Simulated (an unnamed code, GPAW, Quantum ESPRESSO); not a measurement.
# Angle-resolved view of monolayer PbBiIO2, part 5 of 8

Aim: the bands that angle-resolved photoemission would see on monolayer PbBiIO2, and the vacuum level. Spin–orbit coupling is left out of the bands unless a step names it.

unnamed code, Quantum ESPRESSO 7.5 and GPAW 26.7.0; DFT, LDA, plane-wave PAW, default files, scalar-relativistic (the session's first sound run).

So far. Step 4 (Bands by layer): The largest force component on a free atom is 0.102 eV/Å. The relaxation held a dispersion term that this run leaves out, so the two needn't agree; the term doesn't enter the levels.

## 7. Projected DOS and spectra

Level of this step: DFT, LDA, plane waves, JTH PAW datasets, scalar-relativistic (Quantum ESPRESSO).

projwfc.x splits the states by atom and shell, which the spectra need, since each shell has its own cross section.

Input file projwfc.in:

```
&projwfc
  prefix = 'pes'
  outdir = './tmp'
  filpdos = 'pes'
  ngauss = 0
  degauss = 0.00882
  DeltaE = 0.05
  Emin = -30.28
  Emax = 11.72
/
```

The run is started by

```bash
$ OMP_NUM_THREADS=1 mpirun -n 4 projwfc.x -in projwfc.in > projwfc.out
```

Output:

```text
[banner, memory and clock lines left out]
Program PROJWFC v.7.5 starts

          URL

     ./tmp/pes.save/
     file I.LDA_PW-JTH.UPF: wavefunction(s)  0S 0P renormalized
     file Bi.LDA_PW-JTH.UPF: wavefunction(s)  6S 0S 6P 0P 5D 0D renormalized
     file O.LDA_PW-JTH.UPF: wavefunction(s)  0S 2P 0P renormalized
     file Pb.LDA_PW-JTH.UPF: wavefunction(s)  0S 6P 0P 5D 0D renormalized

     IMPORTANT: XC functional enforced from input :
     Exchange-correlation= PW
                           (   1   4   0   0   0   0   0)
     Any further DFT definition will be discarded
     Please, verify this is what you really want

     negative rho (up, down):  4.996E-03 0.000E+00

     Adding external electric field

     Computed dipole along edir(3) :
        Dipole               -0.3840 Ry au,         -0.9761 Debye
        Dipole field         -0.0022 Ry au,

        Potential amp.        0.1564 Ry
        Total length         35.6187 bohr

     Gaussian broadening (read from input): ngauss,degauss=   0    0.008820

     Calling projwave ....
     one sub-group per band group will be used

     linear algebra parallelized on   4 procs

  Problem Sizes
  natomwfc =           60
  nx       =           30
  nbnd     =           32
  nkstot   =           20
  npwx     =         2843
  nkb      =           60

     Atomic states used for projection
     (read from pseudopotential files):

     state #   1: atom   1 (I  ), wfc  1 (l=0 m= 1)
     state #   2: atom   1 (I  ), wfc  2 (l=0 m= 1)
     state #   3: atom   1 (I  ), wfc  3 (l=1 m= 1)
     state #   4: atom   1 (I  ), wfc  3 (l=1 m= 2)
     state #   5: atom   1 (I  ), wfc  3 (l=1 m= 3)
     state #   6: atom   1 (I  ), wfc  4 (l=1 m= 1)
     state #   7: atom   1 (I  ), wfc  4 (l=1 m= 2)
     state #   8: atom   1 (I  ), wfc  4 (l=1 m= 3)
     state #   9: atom   2 (Bi ), wfc  1 (l=0 m= 1)
     state #  10: atom   2 (Bi ), wfc  2 (l=0 m= 1)
     state #  11: atom   2 (Bi ), wfc  3 (l=1 m= 1)
     state #  12: atom   2 (Bi ), wfc  3 (l=1 m= 2)
     state #  13: atom   2 (Bi ), wfc  3 (l=1 m= 3)
     state #  14: atom   2 (Bi ), wfc  4 (l=1 m= 1)
     state #  15: atom   2 (Bi ), wfc  4 (l=1 m= 2)
     state #  16: atom   2 (Bi ), wfc  4 (l=1 m= 3)
     state #  17: atom   2 (Bi ), wfc  5 (l=2 m= 1)
     state #  18: atom   2 (Bi ), wfc  5 (l=2 m= 2)
     state #  19: atom   2 (Bi ), wfc  5 (l=2 m= 3)
     state #  20: atom   2 (Bi ), wfc  5 (l=2 m= 4)
     state #  21: atom   2 (Bi ), wfc  5 (l=2 m= 5)
     state #  22: atom   2 (Bi ), wfc  6 (l=2 m= 1)
     state #  23: atom   2 (Bi ), wfc  6 (l=2 m= 2)
     state #  24: atom   2 (Bi ), wfc  6 (l=2 m= 3)
     state #  25: atom   2 (Bi ), wfc  6 (l=2 m= 4)
     state #  26: atom   2 (Bi ), wfc  6 (l=2 m= 5)
     state #  27: atom   3 (O  ), wfc  1 (l=0 m= 1)
     state #  28: atom   3 (O  ), wfc  2 (l=0 m= 1)
     state #  29: atom   3 (O  ), wfc  3 (l=1 m= 1)
     state #  30: atom   3 (O  ), wfc  3 (l=1 m= 2)
     state #  31: atom   3 (O  ), wfc  3 (l=1 m= 3)
     state #  32: atom   3 (O  ), wfc  4 (l=1 m= 1)
     state #  33: atom   3 (O  ), wfc  4 (l=1 m= 2)
     state #  34: atom   3 (O  ), wfc  4 (l=1 m= 3)
     state #  35: atom   4 (O  ), wfc  1 (l=0 m= 1)
     state #  36: atom   4 (O  ), wfc  2 (l=0 m= 1)
     state #  37: atom   4 (O  ), wfc  3 (l=1 m= 1)
     state #  38: atom   4 (O  ), wfc  3 (l=1 m= 2)
     state #  39: atom   4 (O  ), wfc  3 (l=1 m= 3)
     state #  40: atom   4 (O  ), wfc  4 (l=1 m= 1)
     state #  41: atom   4 (O  ), wfc  4 (l=1 m= 2)
     state #  42: atom   4 (O  ), wfc  4 (l=1 m= 3)
     state #  43: atom   5 (Pb ), wfc  1 (l=0 m= 1)
     state #  44: atom   5 (Pb ), wfc  2 (l=0 m= 1)
     state #  45: atom   5 (Pb ), wfc  3 (l=1 m= 1)
     state #  46: atom   5 (Pb ), wfc  3 (l=1 m= 2)
     state #  47: atom   5 (Pb ), wfc  3 (l=1 m= 3)
     state #  48: atom   5 (Pb ), wfc  4 (l=1 m= 1)
     state #  49: atom   5 (Pb ), wfc  4 (l=1 m= 2)
     state #  50: atom   5 (Pb ), wfc  4 (l=1 m= 3)
     state #  51: atom   5 (Pb ), wfc  5 (l=2 m= 1)
     state #  52: atom   5 (Pb ), wfc  5 (l=2 m= 2)
     state #  53: atom   5 (Pb ), wfc  5 (l=2 m= 3)
     state #  54: atom   5 (Pb ), wfc  5 (l=2 m= 4)
     state #  55: atom   5 (Pb ), wfc  5 (l=2 m= 5)
     state #  56: atom   5 (Pb ), wfc  6 (l=2 m= 1)
     state #  57: atom   5 (Pb ), wfc  6 (l=2 m= 2)
     state #  58: atom   5 (Pb ), wfc  6 (l=2 m= 3)
     state #  59: atom   5 (Pb ), wfc  6 (l=2 m= 4)
     state #  60: atom   5 (Pb ), wfc  6 (l=2 m= 5)

 k =   0.0000000000  0.0000000000  0.0000000000
==== e(   1) =   -23.44590 eV ====
     psi = 0.976*[#  20]+0.008*[#  27]+0.008*[#  35]+0.005*[#  25]
    |psi|^2 = 1.000
==== e(   2) =   -23.38310 eV ====
     psi = 0.988*[#  17]+0.004*[#  10]+0.002*[#  28]+0.002*[#  36]
    |psi|^2 = 1.000
==== e(   3) =   -23.37077 eV ====
     psi = 0.839*[#  18]+0.067*[#  19]+0.043*[#  49]+0.016*[#   7]+0.013*[#  33]
          +0.008*[#  57]+0.005*[#  41]+0.003*[#  50]+0.002*[#  30]+0.001*[#   8]
          +0.001*[#  42]
    |psi|^2 = 1.000
==== e(   4) =   -23.37077 eV ====
     psi = 0.839*[#  19]+0.067*[#  18]+0.043*[#  50]+0.016*[#   8]+0.013*[#  42]
          +0.008*[#  58]+0.005*[#  34]+0.003*[#  49]+0.002*[#  39]+0.001*[#   7]
          +0.001*[#  33]
    |psi|^2 = 1.000
==== e(   5) =   -23.30765 eV ====
     psi = 0.987*[#  21]+0.007*[#  26]+0.006*[#  60]
    |psi|^2 = 1.000
==== e(   6) =   -19.38022 eV ====
     psi = 0.329*[#  27]+0.329*[#  35]+0.092*[#   9]+0.079*[#  43]+0.059*[#  45]
          +0.050*[#  11]+0.015*[#  10]+0.013*[#  22]+0.010*[#  51]+0.007*[#  56]
          +0.004*[#   2]+0.003*[#   1]+0.003*[#   3]+0.002*[#   6]+0.002*[#  44]
          +0.001*[#  17]
    |psi|^2 = 0.999
==== e(   7) =   -18.28611 eV ====
     psi = 0.414*[#  54]+0.267*[#  27]+0.267*[#  35]+0.032*[#  25]+0.014*[#  20]
          +0.004*[#  59]
    |psi|^2 = 0.999
==== e(   8) =   -16.83715 eV ====
     psi = 0.957*[#  53]+0.018*[#  52]+0.009*[#  34]+0.006*[#  31]+0.006*[#  42]

    |psi|^2 = 1.000
==== e(   9) =   -16.83714 eV ====
     psi = 0.957*[#  52]+0.018*[#  53]+0.009*[#  41]+0.006*[#  38]+0.006*[#  33]

    |psi|^2 = 1.000
==== e(  10) =   -16.78318 eV ====
     psi = 0.954*[#  51]+0.012*[#   6]+0.010*[#  44]+0.005*[#   2]+0.003*[#   9]
          +0.002*[#  14]+0.002*[#  27]+0.002*[#  28]+0.002*[#  35]+0.002*[#  36]
          +0.001*[#  29]+0.001*[#  37]+0.001*[#  45]
    |psi|^2 = 1.000
==== e(  11) =   -16.71941 eV ====
     psi = 0.995*[#  55]+0.004*[#  60]
    |psi|^2 = 1.000
==== e(  12) =   -15.75100 eV ====
     psi = 0.576*[#  54]+0.200*[#  27]+0.200*[#  35]+0.012*[#  25]+0.005*[#  20]
          +0.002*[#  29]+0.002*[#  37]
    |psi|^2 = 0.999
[...]
+0.002*[#  19]+0.002*[#  50]+0.001*[#   2]+0.001*[#  34]
[...]
+0.002*[#  19]+0.001*[#  42]
[...]
psi = 0.977*[#  52]+0.008*[#  41]+0.007*[#  38]+0.005*[#  33]
[...]
+0.006*[#   6]+0.004*[#  31]+0.003*[#   2]+0.001*[#  35]
[...]
+0.001*[#   2]
[...]
+0.001*[#  52]
[...]
+0.002*[#  29]+0.002*[#  37]+0.001*[#  16]
[...]
+0.001*[#  58]+0.001*[#  34]
[...]
+0.002*[#  24]+0.001*[#   2]+0.001*[#  16]
[...]
+0.001*[#  44]
[...]
+0.003*[#  53]+0.003*[#  22]
[...]
+0.002*[#  15]+0.001*[#  49]
[...]
+0.001*[#  56]
[...]
+0.001*[#  41]+0.001*[#   7]+0.001*[#  57]
[...]
+0.002*[#  13]+0.002*[#  54]+0.001*[#   6]+0.001*[#  25]
[...]
+0.001*[#  58]
[...]
+0.001*[#  60]
[...]
+0.003*[#  37]+0.002*[#  35]+0.002*[#   6]+0.001*[#  10]
[...]
k =   0.0000000000  0.3333333333  0.0000000000
[...]
+0.002*[#  58]
[...]
+0.001*[#   2]
[...]
+0.001*[#  25]+0.001*[#  42]+0.001*[#  16]+0.001*[#  39]
[...]
psi = 0.983*[#  52]+0.007*[#  38]+0.006*[#  41]+0.002*[#  33]
[...]
+0.003*[#  34]+0.003*[#   2]
[...]
+0.001*[#  24]+0.001*[#  58]
[...]
+0.001*[#  59]+0.001*[#  31]
[...]
+0.001*[#  58]
[...]
+0.001*[#  37]
[...]
+0.001*[#  59]+0.001*[#  16]
[...]
+0.003*[#  35]+0.002*[#  40]+0.002*[#   8]+0.001*[#  28]
[...]
+0.002*[#  49]+0.001*[#   7]
[...]
k =   0.0000000000 -0.5000000000  0.0000000000
[...]
+0.002*[#  22]
[...]
psi = 0.986*[#  18]+0.007*[#  33]+0.005*[#  60]+0.002*[#  30]
[...]
+0.003*[#   8]+0.002*[#  10]+0.002*[#  27]+0.002*[#  50]
[...]
+0.002*[#   5]+0.001*[#  28]
[...]
psi = 0.987*[#  52]+0.007*[#  38]+0.005*[#  41]
[...]
psi = 0.980*[#  55]+0.019*[#  33]
[...]
+0.002*[#  32]+0.001*[#  22]
[...]
+0.005*[#  11]+0.003*[#  10]+0.002*[#  22]+0.002*[#  58]
[...]
+0.003*[#  42]+0.002*[#   9]+0.002*[#  20]+0.001*[#  22]
[...]
+0.013*[#  11]+0.009*[#   9]+0.002*[#  22]+0.001*[#   8]
[...]
psi = 0.710*[#  12]+0.144*[#  30]+0.081*[#  23]+0.011*[#  60]
[...]
+0.004*[#  29]+0.002*[#  25]+0.002*[#  32]+0.001*[#  27]
[...]
k =   0.1666666667  0.0000000000  0.0000000000
[...]
psi = 0.977*[#  53]+0.008*[#  34]+0.007*[#  31]+0.005*[#  42]
[...]
k =   0.1666666667  0.1666666667  0.0000000000
[...]
k =   0.1666666667  0.3333333333  0.0000000000
[...]
k =   0.1666666667 -0.5000000000  0.0000000000
[...]
k =   0.1666666667 -0.3333333333  0.0000000000
[...]
+0.001*[#   8]+0.001*[#  58]+0.001*[#  60]+0.001*[#  31]
[...]
+0.001*[#   2]
[...]
+0.002*[#  44]+0.002*[#  59]+0.001*[#  33]+0.001*[#  37]
[...]
k =   0.1666666667 -0.1666666667  0.0000000000
[...]
+0.002*[#  40]
[...]
+0.001*[#   2]
[...]
+0.004*[#  41]+0.004*[#   7]+0.004*[#   8]+0
[... cut ...]
 = 1.000
[...]
+0.001*[#  25]+0.001*[#  33]+0.001*[#  15]+0.001*[#  30]
[...]
psi = 0.983*[#  53]+0.007*[#  31]+0.006*[#  34]+0.002*[#  42]
[...]
+0.001*[#  57]
[...]
+0.001*[#  29]
[...]
+0.003*[#  27]+0.002*[#  32]+0.002*[#   7]+0.001*[#  36]
[...]
+0.009*[#  26]+0.006*[#  60]+0.001*[#  31]
[...]
+0.002*[#  50]+0.001*[#   8]
[...]
+0.002*[#  38]+0.002*[#  37]+0.001*[#  46]
[...]
k =   0.3333333333  0.1666666667  0.0000000000
[...]
+0.002*[#  60]+0.002*[#   2]+0.001*[#  28]+0.001*[#  34]
[...]
+0.001*[#  25]+0.001*[#  48]
[...]
+0.001*[#  22]+0.001*[#  26]
[...]
+0.002*[#  34]+0.002*[#  53]+0.001*[#  39]
[...]
+0.001*[#  47]+0.001*[#  55]+0.001*[#   2]
[...]
+0.001*[#  43]+0.001*[#  15]+0.001*[#  20]+0.001*[#  37]
[...]
+0.001*[#   7]+0.001*[#  57]
[...]
+0.001*[#  52]+0.001*[#  53]
[...]
+0.003*[#  34]+0.002*[#  35]
[...]
+0.001*[#  15]
[...]
+0.001*[#  42]
[...]
+0.002*[#  10]+0.002*[#  25]+0.002*[#  35]
[...]
+0.002*[#  42]+0.002*[#  54]+0.001*[#  10]+0.001*[#  53]
[...]
==== e(  21) =    -2.43358 eV ====
     psi = 0.295*[#  38]+0.208*[#   4]+0.120*[#  37]+0.113*[#  45]+0.078*[#  43]
[...]
+0.001*[#  42]+0.001*[#  56]
    |psi|^2 = 0.994
==== e(  22) =    -2.04645 eV ====
     psi = 0.366*[#   3]+0.309*[#   5]+0.081*[#   4]+0.046*[#  39]+0.038*[#  38]
[...]
|psi|^2 = 0.992
==== e(  23) =    -1.92229 eV ====
     psi = 0.303*[#  29]+0.275*[#   3]+0.122*[#   4]+0.066*[#  37]+0.065*[#  43]
[...]
+0.001*[#  42]+0.001*[#   6]+0.001*[#  46]
    |psi|^2 = 0.996
==== e(  24) =    -1.51878 eV ====
     psi = 0.452*[#   5]+0.136*[#   4]+0.125*[#   3]+0.108*[#  30]+0.079*[#   9]
[...]
+0.001*[#   7]+0.001*[#  57]+0.001*[#  60]+0.001*[#  38]
    |psi|^2 = 0.996
==== e(  25) =     1.55707 eV ====
     psi = 0.207*[#  11]+0.178*[#  46]+0.171*[#  13]+0.071*[#  12]+0.067*[#  30]
[...]
+0.001*[#  40]+0.001*[#  42]+0.001*[#  15]
    |psi|^2 = 0.959
==== e(  26) =     2.59707 eV ====
     psi = 0.235*[#  45]+0.161*[#  46]+0.109*[#  38]+0.102*[#  11]+0.032*[#  43]
[...]
+0.002*[#  40]+0.001*[#   2]
    |psi|^2 = 0.840
==== e(  27) =     3.11523 eV ====
     psi = 0.288*[#  45]+0.272*[#  46]+0.080*[#  11]+0.050*[#  37]+0.049*[#  12]
          +0.029*[#  31]+0.025*[#   4]+0.023*[#  35]+0.020*[#  43]+0.018*[#  26]
          +0.011*[#  29]+0.010*[#  22]+0.009*[#   9]+0.007*[#  38]+0.006*[#  41]
          +0.006*[#  24]+0.006*[#  47]+0.005*[#  39]+0.004*[#  33]+0.002*[#  23]
          +0.002*[#  30]+0.002*[#   7]+0.002*[#  59]+0.001*[#   3]+0.001*[#  56]
          +0.001*[#  28]
    |psi|^2 = 0.937
==== e(  28) =     3.33009 eV ====
     psi = 0.330*[#  12]+0.074*[#   5]+0.074*[#  11]+0.071*[#  23]+0.064*[#  30]
          +0.041*[#  13]+0.037*[#   3]+0.035*[#  25]+0.034*[#  47]+0.033*[#  27]
          +0.026*[#  29]+0.025*[#  38]+0.019*[#  45]+0.011*[#   1]+0.010*[#  37]
          +0.009*[#  26]+0.008*[#  31]+0.008*[#   9]+0.005*[#  39]+0.005*[#  46]
          +0.004*[#  59]+0.003*[#  32]+0.003*[#  24]+0.002*[#  28]+0.002*[#  40]
          +0.002*[#  35]+0.001*[#  10]+0.001*[#  56]
    |psi|^2 = 0.946
==== e(  29) =     3.72041 e
```

This step gave:

```
gap from the DOS mesh                          : 1.632 eV
share of occupied states in no projected shell : 0.0022 of the occupied states in the window
```

The DOS has structure finer than the step of the table below, so its rows give means over 2 eV, whole bins alone (the curve runs from -22.6 to 6.01 eV). Peaks (eV: height): total -22.2: 40.1, -15.6: 27.4, -2.7: 7.5, -1.3: 7.84; O 2p -4.7: 2.89, -2.7: 5.05, -2.0: 2.94, -1.3: 3.56; I 5p -2.6: 0.702, -1.3: 2.35, -0.8: 4.64; I 5s -11.2: 2.45; Bi 6s -9.7: 1.64, -0.4: 0.343.

DOS against E, zero at the valence-band maximum; means over each step; 7 of 14 lines; values in states/eV/cell:

```
E (eV)  total     O 2p     I 5p     I 5s    Bi 6s    Pb 6s    Bi 6p
   -20      0        0        0        0        0        0        0
   -18   1.96  0.00947  0.00161  0.00104   0.0492   0.0376   0.0893
   -16   4.31   0.0477   4.0e-4  0.00386  0.00954   0.0116   0.0148
   -14  0.727  0.00528   8.5e-5   9.6e-5  0.00219  0.00175  0.00903
   -12  0.902   0.0140  0.00739    0.746   0.0535  0.00202   0.0511
   -10   1.05    0.149   0.0226    0.156    0.635   0.0261  0.00828
    -8  0.702    0.211  0.00305   0.0105   0.0339    0.402   6.2e-4
    -6  0.350   0.0643  0.00274  0.00171   0.0240    0.213  0.00102
    -4   2.52     1.48    0.208   0.0228   0.0161   0.0121    0.471
    -2   3.91     2.32    0.733  0.00728   0.0468    0.124    0.250
     0   2.56    0.569     1.65  0.00414   0.0923   0.0661   0.0517
     2   1.07   0.0994   0.0662  0.00511  0.00537   0.0257    0.381
     4   3.32    0.446    0.181   0.0172   0.0256   0.0418     1.05
```

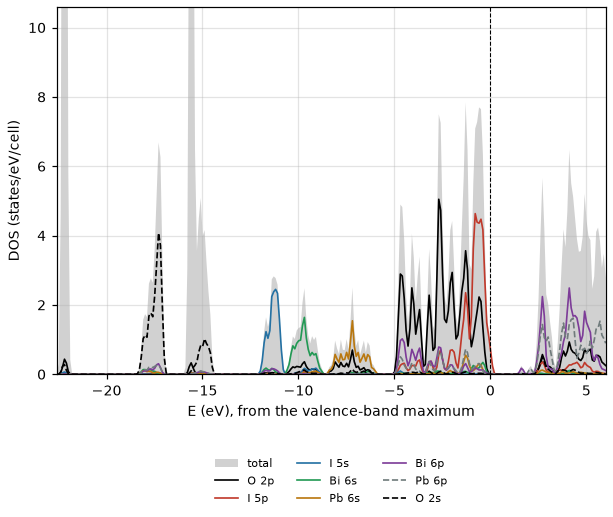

DOS against E. The peaks of deep states run off the scale.

[end of part 5 of 8]

[Logs are printed without paths, hosts, clocks, repeated set-up lines and the standing remarks that a program may print on its own settings, such as how far it seeks lower states.]

[Hosts, paths, dates, database ids (printed as entryN), source tags and the programs' standing remarks are cut or masked in the printed files.]

[Maps of the electrostatic potential energy from the unnamed code leave out the sawtooth potential of an applied field or a dipole correction, so their vacuum need not be flat; work functions include it.]
